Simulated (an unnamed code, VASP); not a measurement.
# BiTeBr: VASP beside the unnamed code, part 3 of 3

Wanted: the spread between two codes on one cell, functional and k mesh.

VASP 6.6.1 and the unnamed code.

So far. Step 4 (Side by side): The forces differ by 4.3 meV/Å r.m.s., which is 4.7 % of the r.m.s. force of 0.09 eV/Å (both taken over all components). Among the levels compared (up to four filled and three empty ones at each point), filled levels agree within 12 meV and empty ones within 31 meV.

**5. VASP: band structure, PBE0**

Level of this step: PBE0; plane waves and PAW (Bi_d, Te, Br) (VASP).

The same path points are solved in both programs, so levels can be compared one by one.

Input file INCAR:

```
SYSTEM = BiTeBr
PREC = Accurate
ENCUT = 350
EDIFF = 1E-06
NELM = 100
ISMEAR = 0
SIGMA = 0.03
LREAL = .FALSE.
ALGO = Normal
LHFCALC = .TRUE.
AEXX = 0.25
GGA = PE
LASPH = .TRUE.
NBANDS = 20
PRECFOCK = Fast
HFRCUT = -1
LORBIT = 11
LWAVE = .FALSE.
LCHARG = .FALSE.
KPAR = 4
```

Input file POSCAR:

```
BiTeBr
1.0
    4.3096251506      0.0000000000      0.0000000000
   -2.1548125753      3.7322448612      0.0000000000
    0.0000000000      0.0000000000      6.8077732200
Bi Te Br
1 1 1
Direct
    0.0000000000      0.0000000000      0.0043667971
    0.3333333333      0.6666666667      0.2563603886
    0.6666666667      0.3333333333      0.7392728142
```

Input file KPOINTS:

```
Automatic mesh
0
Gamma
4 4 2
0 0 0
```

Input file KPOINTS_OPT:

```
Line mode
10
Line-mode
Reciprocal
  0.00000000   0.00000000   0.00000000 GAMMA
  0.50000000   0.00000000   0.00000000 M

  0.50000000   0.00000000   0.00000000 M
  0.33333333   0.33333333   0.00000000 K

  0.33333333   0.33333333   0.00000000 K
  0.00000000   0.00000000   0.00000000 GAMMA

  0.00000000   0.00000000   0.00000000 GAMMA
  0.00000000   0.00000000   0.50000000 A

  0.00000000   0.00000000   0.50000000 A
  0.50000000   0.00000000   0.50000000 L

  0.50000000   0.00000000   0.50000000 L
  0.33333333   0.33333333   0.50000000 H

  0.33333333   0.33333333   0.50000000 H
  0.00000000   0.00000000   0.50000000 A

  0.50000000   0.00000000   0.50000000 L
  0.50000000   0.00000000   0.00000000 M

  0.33333333   0.33333333   0.00000000 K
  0.33333333   0.33333333   0.50000000 H
```

Potentials, in the order of the species: Bi_d, Te and Br (PBE family, release 64).

Command:

```bash
$ mpirun -np 4 vasp_std
```

Numbers of over 12 decimals in the logs are rounded to 6 here.

What it wrote:

```text
[banner, memory and clock lines left out]
running    4 mpi-ranks, on    1 nodes
[...]
LDA part: xc-table for (Slater+PW92), standard interpolation
 found WAVECAR, reading the header
 POSCAR, INCAR and KPOINTS ok, starting setup
[...]
HFRCUT set to (new)   9.422338
 reading WAVECAR
 the WAVECAR file was read successfully
 initial charge from wavefunction
 entering main loop
       N       E                     dE             d eps       ncg     rms          rms(c)
DAV:   1    -0.137566348318E+02   -0.13757E+02   -0.22705E+00   364   0.137E+01    0.106E+01
DAV:   2    -0.137820683637E+02   -0.25434E-01   -0.12503E-01   388   0.205E+00    0.726E+00
DAV:   3    -0.137757136657E+02    0.63547E-02   -0.15939E-02   452   0.901E-01    0.464E+00
DAV:   4    -0.137751009551E+02    0.61271E-03   -0.62404E-03   376   0.474E-01    0.284E+00
[...]
DAV:  10    -0.137750151271E+02   -0.18497E-05   -0.10280E-06   252   0.671E-03    0.140E-01
DAV:  11    -0.137750164802E+02   -0.13531E-05   -0.53210E-07   212   0.514E-03    0.848E-02
DAV:  12    -0.137750173255E+02   -0.84525E-06   -0.19989E-07   196   0.326E-03
   1 F= -.13775017E+02 E0= -.13775017E+02  d E =-.168341E-24
 Start KPOINTS_OPT (optional k-point list driver)
k-point batch [1-8\90]
       N       E                     dE             ncg
DAV:   1    -0.216375981777E+03   -0.20918E+04      344
DAV:   2    -0.202241419170E+04   -0.18060E+04      368
DAV:   3    -0.223003313270E+04   -0.20762E+03      376
DAV:   4    -0.223983940846E+04   -0.98063E+01      376
DAV:   5    -0.224010134512E+04   -0.26194E+00      444
DAV:   6    -0.224010924907E+04   -0.79040E-02      444
DAV:   7    -0.224010948647E+04   -0.23740E-03      452
DAV:   8    -0.224010948964E+04   -0.31696E-05      308
DAV:   9    -0.224010948970E+04   -0.61949E-07      228
[...]
k-point batch [89-90\90]
       N       E                     dE             ncg
DAV:   1     0.420045439637E+04   -0.15806E+04       80
DAV:   2     0.375104208896E+04   -0.44941E+03       88
DAV:   3     0.370173496931E+04   -0.49307E+02      100
DAV:   4     0.369978720950E+04   -0.19478E+01      104
DAV:   5     0.369975550591E+04   -0.31704E-01      104
DAV:   6     0.369975432207E+04   -0.11838E-02      124
DAV:   7     0.369975430483E+04   -0.17241E-04      108
DAV:   8     0.369975430473E+04   -0.10408E-06       72
```

Parts of OUTCAR (step 5):

```text
 POSITION                                       TOTAL-FORCE (eV/Angst)
 -----------------------------------------------------------------------------------
      0.00000      0.00000      0.02973        -0.000000     -0.000000      0.228419
     -0.00000      2.48816      1.74524         0.000000     -0.000000     -0.087644
      2.15481      1.24408      5.03280         0.000000      0.000000     -0.140774
 -----------------------------------------------------------------------------------
    total drift:                                0.000003     -0.000002     -0.000838

  FREE ENERGIE OF THE ION-ELECTRON SYSTEM (eV)
  ---------------------------------------------------
  free  energy   TOTEN  =       -13.7750173255 eV

  energy  without entropy=      -13.7750173255  energy(sigma->0) =      -13.77501733

[... 2 parts as in an earlier step ...]

[... 1 further part left out ...]
[key lines of the parts left out:]
E-fermi :   2.4791
```

**6. The unnamed code: band structure, PBE0**

The same cell, functional, mesh and smearing now go to the unnamed code, which takes its cutoff from its data sets.

Input file input.yaml:

```yaml
crystal:
  lattice:
    - [4.3096251506, 0.0, 0.0]
    - [-2.1548125753, 3.7322448612, 0.0]
    - [0.0, 0.0, 6.80777322]
  atoms:
    - { symbol: Bi, position: [0.0, 0.0, 0.0043667971] }
    - { symbol: Te, position: [0.3333333333, 0.6666666667, 0.2563603886] }
    - { symbol: Br, position: [0.6666666667, 0.3333333333, 0.7392728142] }
hamiltonian:
  xc: pbe0
  pseudopotentials: { kind: paw }
kpoints:
  mp_grid: { grid: [4, 4, 2] }
  band_path:
    path:
      - [0.0, 0.0, 0.0]
      - [0.44444, 0.0, 0.0]
      - [0.38889, 0.22222, 0.0]
      - [0.18519, 0.18519, 0.0]
      - [0.0, 0.0, 0.11111]
      - [0.0, 0.0, 0.5]
      - [0.44444, 0.0, 0.5]
      - [0.38889, 0.22222, 0.5]
      - [0.18519, 0.18519, 0.5]
      - [0.03704, 0.03704, 0.5]
      - [0.5, 0.0, 0.38889]
      - [0.33333, 0.33333, 0.0]
      - [0.33333, 0.33333, 0.5]
    npoints: 1
scf:
  occupations: { method: gaussian, width: 0.03 }
  n_extra_bands: 7
output:
  forces: true
  stress: true
  eigenvalues: true
```

Command:

```bash
$ dft run input.yaml --threads 4 --pin off --max-ram 9216MiB --backend cpu --events-out ev --progress --plain --runs-dir out
```

What it wrote:

```text
[...]
Crystal: 3 atoms, lattice volume = 109.500 Å³
Basis set: ecut = 420 eV, 2153 PW (Γ), exchange–correlation on 60×60×96 points (8 copies of the dense FFT grid, shifted against one another)
Bands: 26, of which v1, the nominal top of the filled ones, is band 19 counted from 1 (18 counted from 0)
Symmetry: 6 space group operations
[...]
k-points: 8 of 32 (time reversal used)
[...]
P = ⅓ Tr σ = 0.3996 GPa (3.996 kbar)
--- Band table (eV; the first three rows and the last of 8) ---
  k-point 0: bands = [... 15 lower, 2.6767, 4.1460, 4.2136, 4.2136, 7.6527, 8.5605, 8.5605, 12.6371, ... 3 higher]
  k-point 1: bands = [... 15 lower, 2.5611, 4.2890, 4.2890, 4.8229, 7.3152, 8.3765, 8.3765, 12.6924, ... 3 higher]
  k-point 2: bands = [... 15 lower, 2.0433, 3.5917, 3.9428, 4.4975, 8.0083, 9.1452, 9.5293, 11.9349, ... 3 higher]
  k-point 7: bands = [... 15 lower, 1.4656, 3.2884, 3.5960, 4.3801, 8.7223, 9.6156, 9.7851, 12.5722, ... 3 higher]
[key lines of the parts left out:]
Free energy (F): -22167.113272 eV
Fermi energy:    6.069049 eV
```

Run time: 42 s. Hardware: 4 threads of Arm Neoverse V1, shared host; peak memory 1.1 GiB.

**7. Differences**

The two programs side by side:

```tsv
quantity	unnamed code	VASP	difference
gap over the path points (eV)	2.415	2.369	+0.046
```

Forces (eV/Å; atoms numbered as in POSCAR):

```tsv
atom	unnamed code x, y, z	VASP x, y, z
Bi1	0.000, 0.000, 0.220	0.000, 0.000, 0.228
Te2	0.000, 0.000, -0.080	0.000, 0.000, -0.088
Br3	0.000, 0.000, -0.140	0.000, 0.000, -0.141
```

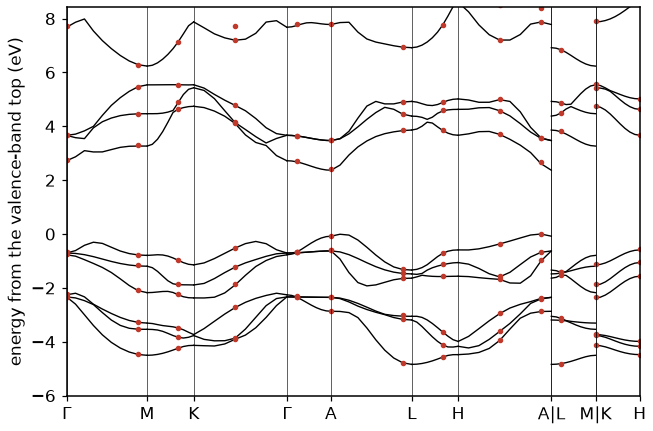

Bands from VASP (lines) and levels from the unnamed code (dots). Dots without a line are higher empty bands that the VASP plot leaves out.

Levels at points of the path, from each program's valence-band top (eV; 4 filled, then empty):

```tsv
k (reciprocal lattice)	unnamed code	VASP
0.000 0.000 0.000	-2.22 -0.75 -0.69 -0.69 2.75 3.66 3.66	-2.26 -0.77 -0.71 -0.71 2.72 3.67 3.67
0.444 0.000 0.000	-3.27 -2.08 -1.17 -0.76 3.29 4.47 5.47	-3.28 -2.10 -1.19 -0.78 3.27 4.46 5.47
0.389 0.222 0.000	-3.48 -2.24 -1.86 -0.96 4.64 4.90 5.55	-3.49 -2.26 -1.88 -0.98 4.64 4.88 5.54
0.185 0.185 0.000	-2.71 -1.87 -1.21 -0.51 4.12 4.15 4.80	-2.73 -1.89 -1.23 -0.52 4.11 4.14 4.78
0.000 0.000 0.111	-2.32 -0.68 -0.68 -0.65 2.71 3.64 3.64	-2.34 -0.70 -0.70 -0.67 2.68 3.64 3.64
0.000 0.000 0.500	-2.34 -0.61 -0.61 -0.08 2.42 3.48 3.48	-2.35 -0.63 -0.63 -0.08 2.37 3.47 3.47
0.444 0.000 0.500	-3.03 -1.63 -1.45 -1.29 3.86 4.45 4.89	-3.05 -1.65 -1.47 -1.32 3.84 4.45 4.90
0.389 0.222 0.500	-3.63 -1.56 -1.12 -0.70 3.85 4.59 4.89	-3.64 -1.58 -1.14 -0.72 3.85 4.57 4.88
0.185 0.185 0.500	-2.95 -1.66 -1.57 -0.36 3.72 4.58 5.01	-2.96 -1.68 -1.59 -0.37 3.70 4.58 4.99
0.037 0.037 0.500	-2.38 -0.98 -0.66 0.00 2.66 3.56 3.58	-2.39 -1.00 -0.68 0.00 2.61 3.55 3.57
```

The forces differ by 3.9 meV/Å r.m.s., which is 4.2 % of the r.m.s. force of 0.09 eV/Å (both taken over all components). Among the levels compared (up to four filled and three empty ones at each point), filled levels agree within 34 meV and empty ones within 46 meV.

**8. Summary of results**

```json
{
  "difference in gap over the path points (band structure, HSE06)": "0.031 eV",
  "difference in gap over the path points (band structure, PBE0)": "0.046 eV"
}
```

**Reading.** The difference in gap over the path points is 0.046 eV (band structure, PBE0), within the 0.08 eV picked in this series as the mark of a large difference. How closely two codes agree says nothing of how well the functional describes the real material.

[Lines on the potential files, build, host, timing and source positions are cut from VASP's logs without a mark.]

[Logs are printed without paths, hosts, clocks, repeated set-up lines and the standing remarks that a program may print on its own settings, such as how far it seeks lower states.]

[Hosts, paths, dates, database ids (printed as entryN), source tags and the programs' standing remarks are cut or masked in the printed files.]
